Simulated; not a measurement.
# Geometry relaxation, with input and output: ZrB₁₂ (part 1 of 2)

ZrB₁₂, multiplicity 5, computed with UKS PBE-D4/def2-SVP.

The geometry: PBE-D4/def2-SVP start. Figures and captions count atoms from 1; the log counts them from 0 in places.

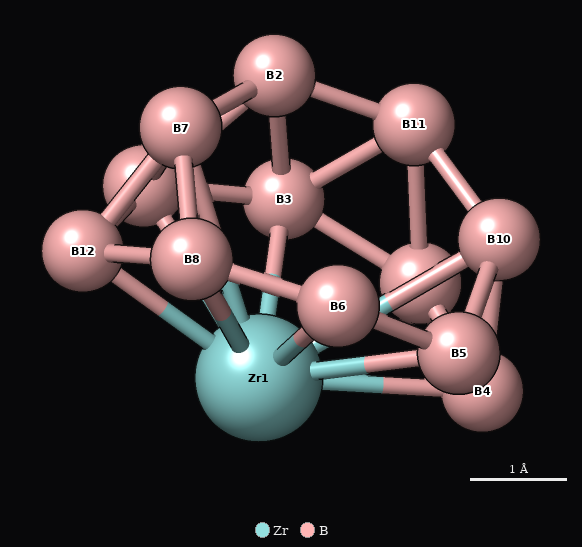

*The input geometry (ball-and-stick view, seen at a tilt; atoms are numbered from 1 in the order of the input). Sticks mark near contacts.*

Bond lengths as drawn: B–B 1.59 to 1.82 Å and B–Zr 2.29 to 2.89 Å.

Input file
```yaml
crystal:
  periodic: [false, false, false]
  atoms:
    - {symbol: Zr, position_ang: [0.831540, -0.732863, -1.010533]}
    - {symbol: B, position_ang: [-1.734305, 0.461253, 0.407212]}
    - {symbol: B, position_ang: [-0.938033, 0.817273, -1.093205]}
    - {symbol: B, position_ang: [2.010117, 1.268893, -0.523297]}
    - {symbol: B, position_ang: [1.982999, 0.292678, 0.816538]}
    - {symbol: B, position_ang: [1.167531, -1.017638, 1.240345]}
    - {symbol: B, position_ang: [-1.470651, -1.127156, 0.691296]}
    - {symbol: B, position_ang: [-0.026085, -2.000180, 0.826298]}
    - {symbol: B, position_ang: [0.506194, 1.653797, -0.968964]}
    - {symbol: B, position_ang: [0.926952, 1.609213, 0.679797]}
    - {symbol: B, position_ang: [-0.683478, 1.660396, 0.402279]}
    - {symbol: B, position_ang: [-0.995799, -2.161898, -0.508823]}
    - {symbol: B, position_ang: [-1.576953, -0.723757, -0.958943]}
basis:
  gaussian: {orbitals: def2-SVP}
magnetization: {spin_polarized: true, initial_magnetization: 4}
hamiltonian: {xc: pbe, dispersion: d4}
scf: {lower_state_search: "off"}
output: {orbitals: {seedname: orbitals}}
relax: {f_tol: 0.03, max_steps: 70}
```

Hardware: 4 threads of Arm Neoverse V1, 23 GiB of memory available, shared host.

Launched with:
```bash
dft run in.yaml --threads 4 --pin off --events-out ev --progress --plain --max-ram 6963MiB
```

The program's output
```
Functional definition: PBE
  name "PBE"
  cite "Perdew, Burke & Ernzerhof, Phys. Rev. Lett. 77, 3865 (1996) doi:10.1103/PhysRevLett.77.3865"
  parent pbe
  parameter kappa = 0.804
  parameter beta = 0.06672455060314922
  exchange = pbe_x(kappa = kappa, mu = beta*pi^2/3)
  correlation = pbe_c(beta = beta)
these checks for a lower state are left out or cut short: stability, starts, cluster_reference, orbital_swaps, neighbouring_geometries, increment
2126 factors; their error is unknown
mean field evaluation 1: about -9340.4505 eV, gradient 6.7e1 eV
mean field evaluation 2: about -9043.0126 eV, gradient 2.3e2 eV
mean field evaluation 4: about -9323.6855 eV, gradient 8.8e1 eV
mean field evaluation 8: about -9369.8059 eV, gradient 2.2e-1 eV
mean field -9369.74578662 eV, -344.3318066164 hartree, gradient 1.2e-6 eV, S^2 6.026722; 0 other end points of the search recorded, 0 dependent functions left out
the calculation of the forces begins
reference -9369.74583524 eV, -344.3318084032 hartree; 38, 34 occupied and 161, 165 virtual orbitals, 2126 factors
relax step   1: F+E_penalty+E_count = -9370.48407318 eV  Δ(F+E_penalty+E_count) = +0.000e0 eV  max|allowed force component| = 1.164e0 eV/Å  Δτ_max = 0.0000 Å  (49 SCF iters, accepted)
these checks for a lower state are left out or cut short: stability, starts, cluster_reference, orbital_swaps, neighbouring_geometries, increment
2126 factors; their error is unknown
mean field evaluation 16: about -9369.7892 eV, gradient 7.9e0 eV
mean field -9370.03267879 eV, -344.3423497093 hartree, gradient 8.9e-6 eV, S^2 6.027536; 0 other end points of the search recorded, 0 dependent functions left out
[... from here on the field's lines of each further geometry are left out, up to the last ...]
relax step   2: F+E_penalty+E_count = -9370.76753952 eV  Δ(F+E_penalty+E_count) = -2.835e-1 eV  max|allowed force component| = 9.076e-1 eV/Å  Δτ_max = 0.1386 Å  (33 SCF iters, accepted)
relax step   3: F+E_penalty+E_count = -9370.84698230 eV  Δ(F+E_penalty+E_count) = -7.944e-2 eV  max|allowed force component| = 1.431e-1 eV/Å  Δτ_max = 0.0416 Å  (30 SCF iters, accepted)
relax step   4: F+E_penalty+E_count = -9370.85792685 eV  Δ(F+E_penalty+E_count) = -1.094e-2 eV  max|allowed force component| = 8.008e-2 eV/Å  Δτ_max = 0.0187 Å  (27 SCF iters, accepted)
relax step   5: F+E_penalty+E_count = -9370.86223445 eV  Δ(F+E_penalty+E_count) = -4.308e-3 eV  max|allowed force component| = 5.750e-2 eV/Å  Δτ_max = 0.0227 Å  (28 SCF iters, accepted)
relax step   6: F+E_penalty+E_count = -9370.86372277 eV  Δ(F+E_penalty+E_count) = -1.488e-3 eV  max|allowed force component| = 2.544e-2 eV/Å  Δτ_max = 0.0150 Å  (29 SCF iters, accepted)
relax step   7: F+E_penalty+E_count = -9370.86385911 eV  Δ(F+E_penalty+E_count) = -1.363e-4 eV  max|allowed force component| = 2.952e-2 eV/Å  Δτ_max = 0.0164 Å  (32 SCF iters, accepted)
relax step   8: F+E_penalty+E_count = -9370.86412704 eV  Δ(F+E_penalty+E_count) = -2.679e-4 eV  max|allowed force component| = 2.897e-2 eV/Å  Δτ_max = 0.0085 Å  (33 SCF iters, accepted)
relax step   9: F+E_penalty+E_count = -9370.86425557 eV  Δ(F+E_penalty+E_count) = -1.285e-4 eV  max|allowed force component| = 8.929e-3 eV/Å  Δτ_max = 0.0041 Å  (31 SCF iters, accepted)
relax step  10: F+E_penalty+E_count = -9370.86443431 eV  Δ(F+E_penalty+E_count) = -1.787e-4 eV  max|allowed force component| = 2.090e-2 eV/Å  Δτ_max = 0.0067 Å  (33 SCF iters, accepted)
relax step  11: F+E_penalty+E_count = -9370.84382471 eV  Δ(F+E_penalty+E_count) = +2.061e-2 eV  max|allowed force component| = 5.552e-1 eV/Å  Δτ_max = 0.1957 Å  (38 SCF iters, rejected (line search))
relax step  12: F+E_penalty+E_count = -9370.87120578 eV  Δ(F+E_penalty+E_count) = -6.771e-3 eV  max|allowed force component| = 1.178e-1 eV/Å  Δτ_max = 0.0731 Å  (41 SCF iters, accepted)
relax step  13: F+E_penalty+E_count = -9370.89958535 eV  Δ(F+E_penalty+E_count) = -2.838e-2 eV  max|allowed force component| = 3.451e-1 eV/Å  Δτ_max = 0.0995 Å  (36 SCF iters, accepted)
relax step  14: F+E_penalty+E_count = -9371.01381873 eV  Δ(F+E_penalty+E_count) = -1.142e-1 eV  max|allowed force component| = 6.397e-1 eV/Å  Δτ_max = 0.1461 Å  (37 SCF iters, accepted)
relax step  15: F+E_penalty+E_count = -9371.19444412 eV  Δ(F+E_penalty+E_count) = -1.806e-1 eV  max|allowed force component| = 7.913e-1 eV/Å  Δτ_max = 0.1835 Å  (38 SCF iters, accepted)
relax step  16: F+E_penalty+E_count = -9371.29762361 eV  Δ(F+E_penalty+E_count) = -1.032e-1 eV  max|allowed force component| = 5.017e-1 eV/Å  Δτ_max = 0.0739 Å  (35 SCF iters, accepted)
relax step  17: F+E_penalty+E_count = -9371.33418118 eV  Δ(F+E_penalty+E_count) = -3.656e-2 eV  max|allowed force component| = 2.717e-1 eV/Å  Δτ_max = 0.0512 Å  (28 SCF iters, accepted)
relax step  18: F+E_penalty+E_count = -9371.35150553 eV  Δ(F+E_penalty+E_count) = -1.732e-2 eV  max|allowed force component| = 1.347e-1 eV/Å  Δτ_max = 0.0547 Å  (28 SCF iters, accepted)
relax step  19: F+E_penalty+E_count = -9371.35700342 eV  Δ(F+E_penalty+E_count) = -5.498e-3 eV  max|allowed force component| = 1.061e-1 eV/Å  Δτ_max = 0.0490 Å  (29 SCF iters, accepted)
the calculation of the forces begins
reference -9370.54998857 eV, -344.3613604930 hartree; 38, 34 occupied and 161, 165 virtual orbitals, 2126 factors
relax step  20: F+E_penalty+E_count = -9371.30248805 eV  Δ(F+E_penalty+E_count) = +5.452e-2 eV  max|allowed force component| = 6.080e-1 eV/Å  Δτ_max = 0.0920 Å  (30 SCF iters, rejected (line search))
these checks for a lower state are left out or cut short: stability, starts, cluster_reference, orbital_swaps, neighbouring_geometries, increment
2126 factors; their error is unknown
mean field -9370.60782159 eV, -344.3634858172 hartree, gradient 1.9e-6 eV, S^2 6.021524; 0 other end points of the search recorded, 0 dependent functions left out
the calculation of the forces begins
reference -9370.60787036 eV, -344.3634876096 hartree; 38, 34 occupied and 161, 165 virtual orbitals, 2126 factors
relax step  21: F+E_penalty+E_count = -9371.35927726 eV  Δ(F+E_penalty+E_count) = -2.274e-3 eV  max|allowed force component| = 2.811e-2 eV/Å  Δτ_max = 0.0225 Å  (29 SCF iters, accepted)
```

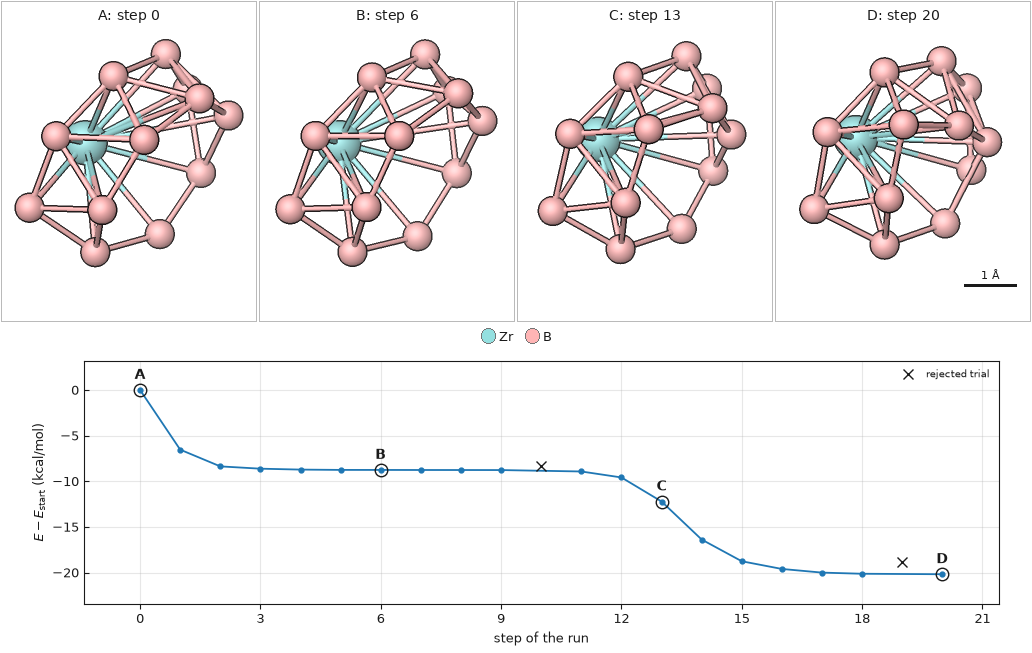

*Frames of the relaxation (ball-and-stick view, seen at a tilt) above the curves, on which the letters mark them (the first geometry is step 0 here and step 1 in the log).*

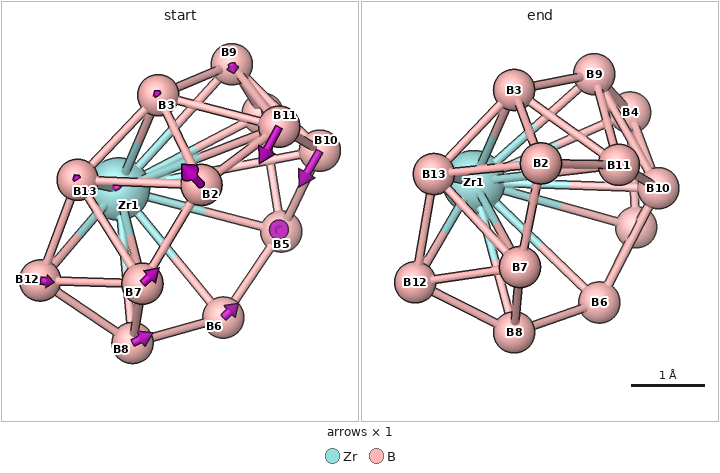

*Before (left) and after (right) the relaxation, at one scale (ball-and-stick view, seen at a tilt). The pink arrows give the displacements, at true length.*

The largest moves after the best rigid fit, 0.60 Å, are those of B10 and B11. By element the largest moves are B 0.60 Å, Zr 0.12 Å. Distances before and after: B6–B10 2.697 → 1.836 Å, Zr1–B10 2.890 → 2.617 Å, Zr1–B11 3.165 → 2.910 Å, Zr1–B5 2.391 → 2.524 Å. New bonds form: B6–B10 (2.70 → 1.84 Å). Among the angles that change: B7–B2–B11 128.7° → 76.2°, B6–B5–B10 109.9° → 67.7°, B2–B11–B10 128.7° → 156.8°. The energy falls by 20.2 kcal/mol in 20 geometry steps. The largest force component goes from 1.2 to 0.028 eV/Å. The line search rejected the trial steps at points 10, 19 (counted from 0) and went back. (Atoms are counted from 1 in the order of the input.)

```
Total energy: -9371.35932603 eV, -344.3911030962 hartree
Atom 0 at     0.837453    -0.712744    -1.129399 Å, force     0.001130    -0.002078     0.016685 eV/Å
Atom 1 at    -2.178649     0.541757     0.087951 Å, force    -0.005746    -0.004187     0.003814 eV/Å
Atom 2 at    -0.972623     0.836459    -1.180537 Å, force     0.026192    -0.003895    -0.015278 eV/Å
Atom 3 at     2.011662     1.345554    -0.454571 Å, force    -0.015937    -0.011621    -0.012538 eV/Å
Atom 4 at     2.387430     0.221416     0.630559 Å, force     0.020993     0.018664    -0.020390 eV/Å
Atom 5 at     1.253917    -0.727571     1.241769 Å, force    -0.014051    -0.025974     0.021266 eV/Å
Atom 6 at    -1.452209    -0.786601     0.705485 Å, force     0.014155    -0.006635    -0.028111 eV/Å
Atom 7 at    -0.023232    -1.684156     0.946149 Å, force    -0.004144    -0.016075     0.001461 eV/Å
Atom 8 at     0.459608     1.582527    -0.836785 Å, force    -0.008188     0.025697    -0.009717 eV/Å
Atom 9 at     0.910832     1.026791     0.824662 Å, force    -0.017952     0.002645     0.018447 eV/Å
Atom 10 at    -0.698396     1.089284     0.562976 Å, force     0.018205     0.006916     0.005353 eV/Å
Atom 11 at    -0.942198    -2.037075    -0.346940 Å, force     0.005565     0.008615     0.008667 eV/Å
Atom 12 at    -1.593566    -0.695630    -1.051320 Å, force    -0.020223     0.007926     0.010343 eV/Å
Dipole moment:     0.193485    -0.336531    -0.737542 e Å
Checks for a lower state left out: stability, starts, cluster_reference, orbital_swaps, neighbouring_geometries, increment
```

Trajectory as extended XYZ (Å, eV, eV/Å), 21 frames, from step=1 to step=21
```
13
Properties=species:S:1:pos:R:3:forces:R:3 step=1 energy=-9370.48407
Zr    0.8315   -0.7329   -1.0105    1.0282  -0.9039  -0.9212
B    -1.7343    0.4613    0.4072   -0.8836  -1.1224  -0.1359
B    -0.9380    0.8173   -1.0932    0.0741  -0.0638   0.2525
B     2.0101    1.2689   -0.5233    0.6241  -0.2559   0.6835
B     1.9830    0.2927    0.8165    0.5269   0.1911  -0.4756
B     1.1675   -1.0176    1.2403    0.2967  -0.2564   0.8244
B    -1.4707   -1.1272    0.6913   -0.1226   0.8979  -0.0335
B    -0.0261   -2.0002    0.8263   -0.1225  -0.5498  -0.4727
B     0.5062    1.6538   -0.9690   -1.1638   0.5367  -0.1142
B     0.9270    1.6092    0.6798   -0.9059   0.0032  -0.0299
B    -0.6835    1.6604    0.4023    0.9956   1.0227  -0.1453
B    -0.9958   -2.1619   -0.5088    0.3384  -0.5820   0.6852
B    -1.5770   -0.7238   -0.9589   -0.6857   1.0825  -0.1171
13
Properties=species:S:1:pos:R:3:forces:R:3 step=2 energy=-9370.76754
Zr    0.9224   -0.8127   -1.0783   -0.0886   0.0784   0.1463
B    -1.7812    0.4855    0.3921   -0.5163  -0.9076  -0.1943
B    -0.9373    0.8167   -1.0893    0.1975  -0.1721   0.2145
B     1.9942    1.2728   -0.4960    0.3117  -0.3517   0.2978
B     1.9905    0.2766    0.8107    0.1356   0.0758  -0.5200
B     1.2204   -1.0639    1.2580    0.0005   0.0001   0.1533
B    -1.4445   -1.0748    0.7023   -0.0901   0.6105   0.0113
B    -0.0092   -2.0055    0.8204   -0.0595  -0.1470  -0.5193
B     0.4796    1.6714   -0.9633   -0.4569  -0.0205   0.1511
B     0.8786    1.5765    0.6912   -0.6165   0.0090   0.0137
B    -0.7138    1.7037    0.3871    0.8308   0.6303  -0.2009
B    -1.0016   -2.1465   -0.4816    0.3911  -0.2614   0.2977
B    -1.5979   -0.6997   -0.9533   -0.0392   0.4563   0.1487
13
Properties=species:S:1:pos:R:3:forces:R:3 step=3 energy=-9370.84698
Zr    0.9303   -0.8197   -1.0841   -0.1319   0.1156   0.0272
B    -1.8146    0.4851    0.3738   -0.1316  -0.1004  -0.1281
B    -0.9287    0.8091   -1.0799    0.0464  -0.0402   0.1265
B     1.9932    1.2604   -0.4794   -0.0230   0.0301  -0.0199
B     1.9960    0.2608    0.7878    0.0378  -0.0094  -0.0322
B     1.2314   -1.0735    1.2665   -0.0514   0.0449  -0.0569
B    -1.4236   -1.0397    0.7099    0.0653   0.0357   0.0556
B     0.0071   -2.0090    0.7975    0.0143  -0.0366  -0.0322
B     0.4682    1.6707   -0.9523    0.0762  -0.0658   0.0766
B     0.8465    1.5512    0.6990   -0.0265  -0.0693   0.0560
B    -0.7179    1.7367    0.3687    0.0817   0.1431  -0.1292
B    -0.9894   -2.1438   -0.4650   -0.0329   0.0188  -0.0198
B    -1.5987   -0.6882   -0.9424    0.0756  -0.0665   0.0764
13
Properties=species:S:1:pos:R:3:forces:R:3 step=4 energy=-9370.85793
Zr    0.9194   -0.8101   -1.0872   -0.0407   0.0355  -0.0241
B    -1.8278    0.4866    0.3606   -0.0171   0.0034  -0.0510
B    -0.9215    0.8028   -1.0756   -0.0137   0.0122   0.0671
B     1.9958    1.2668   -0.4709   -0.0317   0.0109  -0.0453
B     2.0021    0.2562    0.7820    0.0331   0.0120   0.0533
B     1.2312   -1.0733    1.2588   -0.0407   0.0355  -0.0359
B    -1.4118   -1.0297    0.7173    0.0799   0.0080   0.0507
B     0.0124   -2.0145    0.7916   -0.0073  -0.0342   0.0534
B     0.4733    1.6677   -0.9460    0.0533   0.0041  -0.0114
B     0.8382    1.5381    0.7065    0.0028  -0.0801   0.0511
B    -0.7211    1.7495    0.3554   -0.0058   0.0163  -0.0512
B    -0.9954   -2.1472   -0.4565   -0.0152   0.0298  -0.0454
B    -1.5949   -0.6929   -0.9361    0.0029  -0.0535  -0.0112
13
Properties=species:S:1:pos:R:3:forces:R:3 step=5 energy=-9370.86223
Zr    0.9111   -0.8029   -1.0911    0.0129  -0.0115  -0.0285
B    -1.8349    0.4888    0.3508    0.0015   0.0235   0.0104
B    -0.9211    0.8025   -1.0740   -0.0083   0.0073   0.0037
B     1.9948    1.2675   -0.4671   -0.0249   0.0061  -0.0099
B     2.0085    0.2528    0.7822    0.0260   0.0408   0.0462
B     1.2274   -1.0701    1.2554   -0.0199   0.0173  -0.0254
B    -1.3930   -1.0184    0.7234    0.0575  -0.0173   0.0141
B     0.0167   -2.0204    0.7919   -0.0369  -0.0309   0.0465
B     0.4761    1.6678   -0.9436    0.0246   0.0283  -0.0361
B     0.8295    1.5180    0.7127    0.0248  -0.0546   0.0143
B    -0.7242    1.7562    0.3456   -0.0230  -0.0045   0.0105
B    -0.9962   -2.1463   -0.4527   -0.0094   0.0239  -0.0100
B    -1.5947   -0.6956   -0.9336   -0.0249  -0.0283  -0.0358
13
Properties=species:S:1:pos:R:3:forces:R:3 step=6 energy=-9370.86372
Zr    0.9084   -0.8005   -1.0938    0.0120  -0.0105   0.0005
B    -1.8374    0.4896    0.3475    0.0129   0.0244   0.0180
B    -0.9210    0.8024   -1.0739    0.0030  -0.0026  -0.0126
B     1.9937    1.2685   -0.4654   -0.0061  -0.0023  -0.0052
B     2.0137    0.2543    0.7845    0.0090  -0.0124   0.0254
B     1.2224   -1.0656    1.2518   -0.0084   0.0073  -0.0165
B    -1.3794   -1.0125    0.7261    0.0093   0.0029  -0.0040
B     0.0158   -2.0257    0.7942    0.0135  -0.0071   0.0254
B     0.4778    1.6701   -0.9439   -0.0062   0.0155  -0.0200
B     0.8255    1.5039    0.7155   -0.0017  -0.0096  -0.0040
B    -0.7254    1.7587    0.3423   -0.0224  -0.0160   0.0182
B    -0.9973   -2.1453   -0.4510    0.0015   0.0063  -0.0053
B    -1.5967   -0.6977   -0.9340   -0.0163   0.0041  -0.0199
```

Run time: the PBE-D4/def2-SVP relaxation behind this (13 atoms in its input) took 2.3 min on 4 threads of Arm Neoverse V1. The machine was shared, so the time is rough. The program was a development build.
